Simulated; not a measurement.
# Li3Al2: which structure is lowest, part 4 of 4

Which of 2 starting structures gives the lowest energy for Li3Al2? Each is relaxed alike.

DFT PBE, scalar-relativistic, plane waves, PAW.

**11. Rattled and relaxed without symmetry (candidate B)**

Atoms are moved at random (σ = 0.15 Å a coordinate) and the cell is strained at random by about 1.5 %.

input.yaml

```yaml
crystal:
  lattice:
    - [4.4822576775, -0.0112167176, -0.0162295442]
    - [-2.2508428011, 3.8539167948, 0.0370701261]
    - [-0.0207039749, 0.0426526145, 5.6491147104]
  atoms:
    - { symbol: Li, position: [-0.0275507971, 0.0076920724, 0.0116420119] }
    - { symbol: Li, position: [0.3635483727, 0.7024808732, 0.6771465767] }
    - { symbol: Li, position: [0.6816041602, 0.3476606575, 0.3225828521] }
    - { symbol: Al, position: [0.3228463724, 0.6479096569, 0.1027341651] }
    - { symbol: Al, position: [0.6595518918, 0.2942567401, 0.8858943941] }
basis:
  ecutwfc: 420
kpoints:
  mp_grid: { grid: [6, 6, 4] }
hamiltonian:
  xc: pbe
scf:
  occupations: { method: gaussian, width: 0.1 }
output:
  forces: true
  stress: true
  eigenvalues: true
relax:
  adjacent_minimum: "off"
  f_tol: 0.015
  max_steps: 120
  cell: { stress_tol: 0.15 }
```

Command:

```sh
$ dft run input.yaml --threads 1 --pin off --max-ram 2560MiB --backend cpu --events-out ev --progress --plain --runs-dir out
```

Output:

```text
Warning: RAYON_NUM_THREADS=1 ignored (pool sized by the plan → 1); use --threads N
Engine: dft, x86_64-unknown-linux-gnu
Pseudopotentials: kind: paw
Pseudopotential: Li, paw, valence charge 3, recommended cutoff 420 eV (normal), Li.paw
Pseudopotential: Al, paw, valence charge 3, recommended cutoff 420 eV (normal), Al.paw
Functional definition: PBE
  parameter kappa = 0.804
  parameter beta = 0.06672455060314922
  exchange = pbe_x(kappa = kappa, mu = beta*pi^2/3)
  correlation = pbe_c(beta = beta)
Crystal: 5 atoms, lattice volume = 97.435 Å³
Basis set: ecut = 420 eV, 1907 PW (Γ), exchange–correlation on 60×60×80 points (8 copies of the dense FFT grid, shifted against one another)
Bands: 13, of which v1, the nominal top of the filled ones, is band 8 counted from 1 (7 counted from 0)
Symmetry: 1 space group operations
Space group: P1 (ITA 1), of the structure as read, at distance tolerance 4.6e-5 Å
k-points: 76 of 144 (time reversal used)
Non-local potential: Li, projectors of the file, l = 0: 3, l = 1: 2, l = 2: 1
Non-local potential: Al, projectors of the file, l = 0: 2, l = 1: 2, l = 2: 1
PAW form: soft (Blöchl's): semilocal exchange-correlation on the pseudo side does not see the compensation charge
PAW one-centre angular grid: Li, 110 points (default); XC on 64 Gauss nodes
PAW one-centre angular grid: Al, 110 points (default); XC on 64 Gauss nodes
Initial density: superposition of atomic densities (neutral atoms: chi_scale 0, normalization atom), corrected by the library's trained network
Initial wavefunctions: pseudopotential atomic-orbital guess
Functional: x = pbe(κ = 0.804, μ = 0.2195149727645171), c = pbe(β = 0.06672455060314922)
SCF iter   1: F=—  HF=-1688.870703 eV  |F-HF|=—  |Δ(HF+E_count)|=         —  Δρ=1.42e-3  dr2=7.04e-3  ethr=1.77e-3  ⟨swp⟩=5.8  Hψ=6476  notcnv=0
preconditioner: auto → Kerker (q_TF=auto, 1.997 Å⁻¹)  [metal: Δε(μ)=0.021 eV  Ē_g=5.994 eV  σ=0.100 eV  W_gap=0.12  n_scr=20 (ndim 8)  ℏωp=11.3 eV  f_vac=0.000  D(μ)=2.19/eV (n_scr^D=20)]
SCF iter   2: F=—  HF=-1688.869746 eV  |F-HF|=—  |Δ(HF+E_count)|=   9.56e-4  Δρ=8.97e-4  dr2=2.98e-3  ethr=4.69e-5  ⟨swp⟩=1.0  Hψ=1596  notcnv=0
SCF iter   3: F=—  HF=-1688.869275 eV  |F-HF|=—  |Δ(HF+E_count)|=   4.71e-4  Δρ=1.51e-4  dr2=3.42e-5  ethr=1.98e-5  ⟨swp⟩=2.1  Hψ=1126  notcnv=0
SCF iter   4: F=—  HF=-1688.869263 eV  |F-HF|=—  |Δ(HF+E_count)|=   1.17e-5  Δρ=5.41e-5  dr2=9.07e-6  ethr=2.28e-7  ⟨swp⟩=2.1  Hψ=1185  notcnv=0
SCF iter   5: F=—  HF=-1688.869264 eV  |F-HF|=—  |Δ(HF+E_count)|=   3.47e-7  Δρ=1.31e-5  dr2=6.46e-7  ethr=6.04e-8  ⟨swp⟩=2.0  Hψ=1124  notcnv=0
SCF iter   6: F=-1688.869264 eV  HF=-1688.869264 eV  |F-HF|=4.57e-10  |Δ(HF+E_count)|=   8.51e-9  Δρ=3.28e-6  dr2=2.81e-8  ethr=6.67e-10  ⟨swp⟩=7.7  Hψ=5101  notcnv=0
SCF 1 converged in 6 iterations: F = -1688.869264 eV  dr2 = 2.81e-8
relax step   1: F+E_penalty+E_count = -1688.86926371 eV  Δ(F+E_penalty+E_count) = +0.000e0 eV  max|allowed force component| = 1.279e0 eV/Å  Δτ_max = 0.0000 Å  P = +1.660 GPa  Ω = 97.435 Å³  (6 SCF iters, dr2 threshold 1.00e-7 eV, accepted)
Crystal: 5 atoms, lattice volume = 95.594 Å³
Basis set: ecut = 420 eV, 1871 PW (Γ), exchange–correlation on 60×60×80 points (8 copies of the dense FFT grid, shifted against one another)
Initial density: handed on by an earlier stage of this run
Initial wavefunctions: those handed on with the density
iter 1 solved again at ethr=1.01e-3 eV; its pass at ethr=3.10e-3 eV (dr2=1.51e-1 eV) is discarded
SCF iter   1: F=—  HF=-1689.344594 eV  |F-HF|=—  |Δ(HF+E_count)|=         —  Δρ=6.45e-3  dr2=1.53e-1  ethr=1.01e-3  ⟨swp⟩=1.0  Hψ=7412  notcnv=0
preconditioner: auto → Kerker (q_TF=auto, 2.004 Å⁻¹)  [metal: Δε(μ)=0.058 eV  Ē_g=5.969 eV  σ=0.100 eV  W_gap=0.31  n_scr=20 (ndim 8)  ℏωp=11.4 eV  f_vac=0.000  D(μ)=1.82/eV (n_scr^D=8)]
SCF iter   2: F=—  HF=-1689.315741 eV  |F-HF|=—  |Δ(HF+E_count)|=   2.89e-2  Δρ=3.79e-3  dr2=5.49e-2  ethr=1.01e-3  ⟨swp⟩=1.0  Hψ=988  notcnv=0
SCF iter   3: F=—  HF=-1689.300271 eV  |F-HF|=—  |Δ(HF+E_count)|=   1.55e-2  Δρ=4.74e-4  dr2=4.29e-4  ethr=3.66e-4  ⟨swp⟩=2.2  Hψ=1277  notcnv=0  defer=1
SCF iter   4: F=—  HF=-1689.300246 eV  |F-HF|=—  |Δ(HF+E_count)|=   2.50e-5  Δρ=1.28e-4  dr2=2.75e-5  ethr=2.86e-6  ⟨swp⟩=1.8  Hψ=1199  notcnv=0  defer=1
SCF iter   5: F=—  HF=-1689.300246 eV  |F-HF|=—  |Δ(HF+E_count)|=   4.11e-7  Δρ=2.58e-5  dr2=1.51e-6  ethr=1.83e-7  ⟨swp⟩=1.8  Hψ=1276  notcnv=0  defer=1
SCF iter   6: F=-1689.300247 eV  HF=-1689.300247 eV  |F-HF|=6.26e-8  |Δ(HF+E_count)|=   4.35e-7  Δρ=8.61e-6  dr2=1.47e-7  ethr=3.33e-9  ⟨swp⟩=5.9  Hψ=4878  notcnv=0
SCF 2 converged in 6 iterations: F = -1689.300247 eV  dr2 = 1.47e-7
relax step   2: F+E_penalty+E_count = -1689.30024659 eV  Δ(F+E_penalty+E_count) = -4.310e-1 eV  max|allowed force component| = 4.142e-1 eV/Å  Δτ_max = 0.1946 Å  P = +0.441 GPa  Ω = 95.594 Å³  energy of the carried Pulay correction = +2.577e-4 eV  (6 SCF iters, dr2 threshold 5.00e-7 eV, accepted)
Crystal: 5 atoms, lattice volume = 95.723 Å³
Basis set: ecut = 420 eV, 1869 PW (Γ), exchange–correlation on 60×60×80 points (8 copies of the dense FFT grid, shifted against one another)
iter 1 solved again at ethr=2.12e-4 eV; its pass at ethr=3.10e-3 eV (dr2=3.18e-2 eV) is discarded
SCF iter   1: F=—  HF=-1689.362597 eV  |F-HF|=—  |Δ(HF+E_count)|=         —  Δρ=3.07e-3  dr2=3.27e-2  ethr=2.12e-4  ⟨swp⟩=1.0  Hψ=7389  notcnv=0
preconditioner: auto → Kerker (q_TF=auto, 2.003 Å⁻¹)  [metal: Δε(μ)=0.036 eV  Ē_g=5.977 eV  σ=0.100 eV  W_gap=0.20  n_scr=20 (ndim 8)  ℏωp=11.4 eV  f_vac=0.000  D(μ)=1.65/eV (n_scr^D=8)]
SCF iter   2: F=—  HF=-1689.356604 eV  |F-HF|=—  |Δ(HF+E_count)|=   5.99e-3  Δρ=1.83e-3  dr2=1.19e-2  ethr=2.12e-4  ⟨swp⟩=1.0  Hψ=988  notcnv=0
SCF iter   3: F=—  HF=-1689.353234 eV  |F-HF|=—  |Δ(HF+E_count)|=   3.37e-3  Δρ=2.35e-4  dr2=1.08e-4  ethr=7.95e-5  ⟨swp⟩=2.3  Hψ=1212  notcnv=0
SCF iter   4: F=—  HF=-1689.353113 eV  |F-HF|=—  |Δ(HF+E_count)|=   1.21e-4  Δρ=6.01e-5  dr2=5.98e-6  ethr=7.19e-7  ⟨swp⟩=1.9  Hψ=1209  notcnv=0
SCF iter   5: F=-1689.353113 eV  HF=-1689.353113 eV  |F-HF|=9.13e-8  |Δ(HF+E_count)|=   3.09e-7  Δρ=1.28e-5  dr2=3.30e-7  ethr=3.33e-9  ⟨swp⟩=6.2  Hψ=5412  notcnv=0
SCF 3 converged in 5 iterations: F = -1689.353113 eV  dr2 = 3.30e-7
relax step   3: F+E_penalty+E_count = -1689.35311315 eV  Δ(F+E_penalty+E_count) = -5.287e-2 eV  max|allowed force component| = 4.592e-2 eV/Å  Δτ_max = 0.1233 Å  P = +0.026 GPa  Ω = 95.723 Å³  energy of the carried Pulay correction = +2.395e-4 eV  (5 SCF iters, dr2 threshold 5.00e-7 eV, accepted)
Crystal: 5 atoms, lattice volume = 95.667 Å³
Basis set: ecut = 420 eV, 1873 PW (Γ), exchange–correlation on 60×60×80 points (8 copies of the dense FFT grid, shifted against one another)
iter 1 solved again at ethr=3.36e-6 eV; its pass at ethr=3.10e-3 eV (dr2=5.05e-4 eV) is discarded
SCF iter   1: F=—  HF=-1689.354512 eV  |F-HF|=—  |Δ(HF+E_count)|=         —  Δρ=3.93e-4  dr2=5.08e-4  ethr=3.36e-6  ⟨swp⟩=2.1  Hψ=7038  notcnv=0
preconditioner: auto → Kerker (q_TF=auto, 2.003 Å⁻¹)  [metal: Δε(μ)=0.012 eV  Ē_g=5.990 eV  σ=0.100 eV  W_gap=0.07  n_scr=20 (ndim 8)  ℏωp=11.4 eV  f_vac=0.000  D(μ)=1.66/eV (n_scr^D=8)]
SCF iter   2: F=—  HF=-1689.354435 eV  |F-HF|=—  |Δ(HF+E_count)|=   7.70e-5  Δρ=2.36e-4  dr2=1.84e-4  ethr=3.36e-6  ⟨swp⟩=1.0  Hψ=988  notcnv=0
SCF iter   3: F=—  HF=-1689.354278 eV  |F-HF|=—  |Δ(HF+E_count)|=   1.56e-4  Δρ=3.65e-5  dr2=3.45e-6  ethr=1.23e-6  ⟨swp⟩=1.9  Hψ=1143  notcnv=0
SCF iter   4: F=—  HF=-1689.354278 eV  |F-HF|=—  |Δ(HF+E_count)|=   6.05e-7  Δρ=1.13e-5  dr2=2.34e-7  ethr=2.30e-8  ⟨swp⟩=2.0  Hψ=1237  notcnv=0
SCF iter   5: F=-1689.354278 eV  HF=-1689.354278 eV  |F-HF|=4.38e-9  |Δ(HF+E_count)|=   2.62e-8  Δρ=2.32e-6  dr2=1.02e-8  ethr=1.33e-9  ⟨swp⟩=4.5  Hψ=3200  notcnv=0
SCF 4 converged in 5 iterations: F = -1689.354278 eV  dr2 = 1.02e-8
relax step   4: F+E_penalty+E_count = -1689.35427772 eV  Δ(F+E_penalty+E_count) = -1.165e-3 eV  max|allowed force component| = 3.870e-3 eV/Å  Δτ_max = 0.0128 Å  P = +0.004 GPa  Ω = 95.667 Å³  energy of the carried Pulay correction = +2.474e-4 eV  (5 SCF iters, dr2 threshold 2.00e-7 eV, accepted)
Initial wavefunctions: pseudopotential atomic-orbital guess (no wavefunctions were taken with the density)
iter 1 solved again at ethr=3.65e-8 eV; its pass at ethr=3.10e-3 eV (dr2=5.47e-6 eV) is discarded
SCF iter   1: F=—  HF=-1689.354181 eV  |F-HF|=—  |Δ(HF+E_count)|=         —  Δρ=1.75e-5  dr2=2.89e-8  ethr=3.65e-8  ⟨swp⟩=3.0  Hψ=8992  notcnv=0
preconditioner: auto → Kerker (q_TF=auto, 2.003 Å⁻¹)  [metal: Δε(μ)=0.004 eV  Ē_g=5.992 eV  σ=0.100 eV  W_gap=0.02  n_scr=20 (ndim 8)  ℏωp=11.4 eV  f_vac=0.000  D(μ)=1.66/eV (n_scr^D=8)]
SCF iter   2: F=—  HF=-1689.354070 eV  |F-HF|=—  |Δ(HF+E_count)|=   1.11e-4  Δρ=9.06e-6  dr2=1.10e-8  ethr=1.93e-10  ⟨swp⟩=2.0  Hψ=1571  notcnv=0
SCF iter   3: F=—  HF=-1689.354071 eV  |F-HF|=—  |Δ(HF+E_count)|=   7.47e-7  Δρ=1.87e-6  dr2=2.12e-9  ethr=7.35e-11  ⟨swp⟩=2.0  Hψ=1334  notcnv=0
SCF iter   4: F=-1689.354071 eV  HF=-1689.354071 eV  |F-HF|=5.51e-10  |Δ(HF+E_count)|=   2.33e-8  Δρ=4.62e-7  dr2=4.02e-10  ethr=3.00e-12  ⟨swp⟩=3.1  Hψ=3505  notcnv=0
SCF 5 converged in 4 iterations: F = -1689.354071 eV  dr2 = 4.02e-10
relax step   5: F+E_penalty+E_count = -1689.35407084 eV  Δ(F+E_penalty+E_count) = +2.069e-4 eV  max|allowed force component| = 3.868e-3 eV/Å  Δτ_max = 0.0000 Å  P = +0.001 GPa  Ω = 95.667 Å³  stress off target by 7.37e-2 GPa  SCF on the basis re-selected at this cell (its energy is not comparable with the rows above)  (4 SCF iters)
basis re-selected at this cell: Δ(F+E_penalty+E_count) = +2.069e-4 eV, ΔP = -0.003 GPa vs the last step (what re-selecting the basis moved, of the pressure what is left beyond the Pulay correction that the steps carried, after the strain that the cell walked since its last selection, with what the two solves' SCF thresholds leave and, on support functions, any second-order correction that the steps lacked; it is no measure of the basis error at this ecutwfc). This SCF's stress stands 7.37e-2 GPa from its target on what of the cell is left free (relax.cell.stress_tol is 1.50e-1 GPa) and its largest allowed force component is 3.87e-3 eV/Å (relax.f_tol is 1.50e-2 eV/Å): within both
SCF converged after 4 iterations
Free energy (F): -1689.354071 eV
Harris-Foulkes:  -1689.354071 eV  (|F-HF|=5.51e-10)
Internal energy: -1689.345777 eV  (E = F + TS)
E sigma→0 (E₀):  -1689.349924 eV
Entropy (-TS):   -0.008294 eV (-1.659 meV/atom)
Fermi energy:    2.739298 eV
--- Per-component energies (eV) ---
  E_band       = -259.479428
  E_kinetic    = 107.480212
  E_local      = -407.633871  (includes V_loc(G=0)·N_el)
  E_nonlocal   = -77.996372
  E_hartree    = 130.010326
  E_xc         = -108.842868
  E_vxc        = -95.680786  (∫ρ·V_xc dr)
  E_paw        = -998.040024  (= ΣΔE_a)
  E_vpaw       = -45.669456  (= ΣTr[D̂ρ^β])
  E_aug_tail   = 0.000046  (compensation charges beyond the density's cutoff)
  E_ewald      = -334.323226
  E_smearing   = -0.008294  (= −TS)
  E_closure    = -0.000000  (closes the sum)
  Σ components = -1689.354071   (vs F -1689.354071, Δ=0.00e0)
--- Forces (eV/Å), atoms counted from 1 ---
  atom   1  Li     0.00019648     0.00077481    -0.00111155
  atom   2  Li     0.00076407    -0.00020990     0.00386726
  atom   3  Li    -0.00081805     0.00003939    -0.00241330
  atom   4  Al     0.00034037     0.00059268    -0.00179184
  atom   5  Al    -0.00048309    -0.00119690     0.00144591
  max |Σ_I F_I| component: 3.51e-6 eV/Å
--- Stress (GPa, compression-positive) ---
        0.043407      -0.015312       0.001069
       -0.015312       0.032670      -0.006202
        0.001069      -0.006202      -0.073291
  P = ⅓ Tr σ = 0.0009 GPa (0.009 kbar)
--- Band table (eV; the first three rows and the last of 76) ---
  k-point 0: bands = ["-43.2944", "-43.2800", "-43.0075", "-4.4328", "0.2909", "1.7767", "3.4689", "3.4730", "4.5644", "4.5704", "5.3455", "8.8178", "8.8227"]
  k-point 1: bands = ["-43.2944", "-43.2801", "-43.0075", "-4.3604", "-0.5631", "3.2433", "3.6050", "3.6088", "4.6492", "4.6552", "5.2973", "7.2786", "7.2859"]
  k-point 2: bands = ["-43.2943", "-43.2801", "-43.0075", "-4.2792", "-1.0620", "3.7729", "3.7762", "4.7412", "4.7471", "5.0215", "5.3031", "6.5798", "6.5879"]
  k-point 75: bands = ["-43.2898", "-43.2844", "-43.0074", "-2.8190", "-1.4195", "1.0534", "1.3854", "1.8838", "4.6541", "4.9599", "5.8753", "8.0648", "8.6977"]
--- Relaxed structure (4 steps of the walk, 4 accepted, 1 SCFs on fresh bases) ---
  F+E_penalty+E_count = -1689.35407084 eV   max|allowed force component| = 3.868e-3 eV/Å   (the final SCF, on the basis selected at the relaxed cell)
  cell:  # Å, volume = 95.6666 Å³
    - [4.447145118177216, 0.001859634569687244, -3.978020260411372e-5]
    - [-2.2219711853635458, 3.8516281996664326, 0.0005632849277516852]
    - [-0.0003524761407865014, 0.0014743707576095333, 5.583801858471097]
  atoms:
    - { symbol: Li, position: [-3.255826727236019e-5, -4.473075182317238e-5, 0.0008907015392416475] }
    - { symbol: Li, position: [0.333144234504653, 0.6668228966292276, 0.6280835243257953] }
    - { symbol: Li, position: [0.6668891301522952, 0.3332237977578095, 0.3714249979675432] }
    - { symbol: Al, position: [0.33333151153590146, 0.666561000542246, 0.10922570349254704] }
    - { symbol: Al, position: [0.6666676820744232, 0.3334370359225405, 0.8903750725748729] }
```

Wall time 24 s (1 thread of Intel Xeon 6975P-C (Granite Rapids), shared host); peak memory 0.46 GiB.

The steps of the relaxation:

| step | energy from step 1 (eV/cell) | largest force component (eV/Å) | pressure (GPa) | volume (Å³) |
| --- | --- | --- | --- | --- |
| 1 | 0.0000 | 1.2786 | 1.66 | 97.43 |
| 2 | -0.4310 | 0.4142 | 0.44 | 95.59 |
| 3 | -0.4838 | 0.0459 | 0.03 | 95.72 |
| 4 | -0.4850 | 0.0039 | 0.00 | 95.67 |
| 5 | -0.4848 | 0.0039 | 0.00 | 95.67 |

Step 1 is the start. Step 5 repeats the geometry before it on a plane-wave basis chosen anew for that cell, so its energy need not be comparable with the rows above.

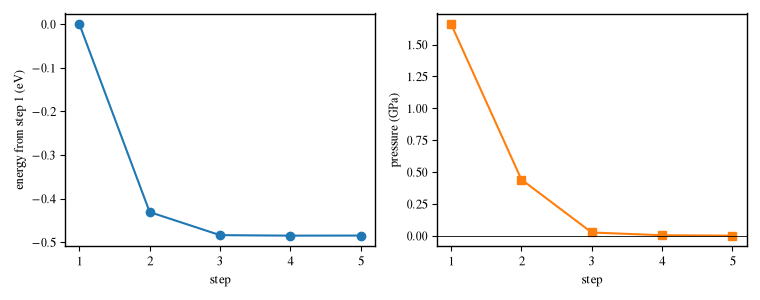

Energy and pressure along the relaxation.

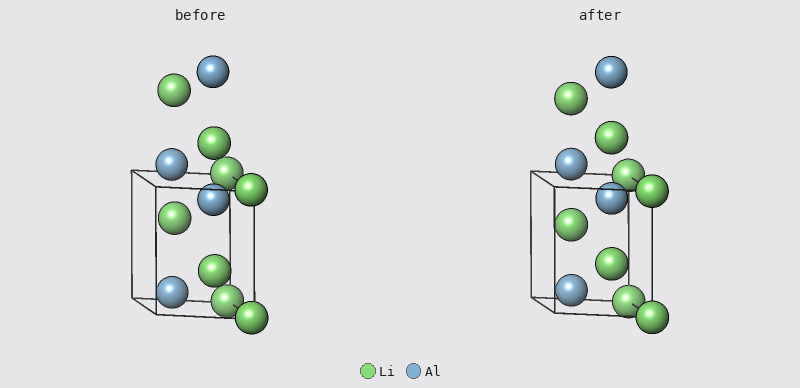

Before and after, at one scale.

|  | before | after | change |
| --- | --- | --- | --- |
| a (Å) | 4.482 | 4.447 | -0.8 % |
| b (Å) | 4.463 | 4.447 | -0.4 % |
| c (Å) | 5.649 | 5.584 | -1.2 % |
| α (°) | 89.04 | 89.98 | +1.0 % |
| β (°) | 90.42 | 90.00 | -0.5 % |
| γ (°) | 120.43 | 119.96 | -0.4 % |
| volume (Å³/atom) | 19.49 | 19.13 | -1.8 % |
| shortest distance (Å) | 2.411 | 2.637 | +9.4 % |
| space group (0.01 Å) | P1 | P3m1 | changed |

Change from the reference: -1.1 meV/atom, -0.2 % in volume, space group P-3m1 at a tolerance of 0.1 Å. The structure came back, so it is at least locally stable in this cell.

**12. What came out**

The summary covers parts 1 to 4.

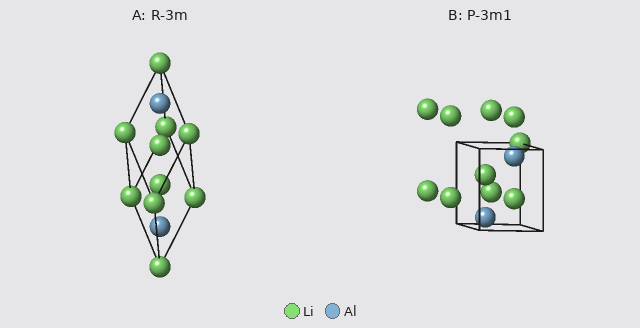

The relaxed structures, one cell each, at one scale.

Formation energies count from the elements, computed with the same settings in runs not shown here.

| candidate | start | space group at the end | atoms | volume (Å³/atom) | energy above the lowest (meV/atom) | gap on the mesh (eV) | formation energy (eV/atom) |
| --- | --- | --- | --- | --- | --- | --- | --- |
| A | structure listed in a database for this formula (R-3m, No. 166) | R-3m | 5 | 16.15 | 0.0 | 0.00 | -0.191 |
| B | A-type sesquioxide type (P-3m1, No. 164) | P-3m1 | 5 | 19.18 | 139.7 | 0.00 | -0.052 |

What this shows: The lowest is A, in R-3m; B follows 140 meV/atom higher. Other structures, not tried here, may lie lower. With -0.19 eV/atom the lowest lies under the elements, which doesn't yet make it stable against other compounds of them.
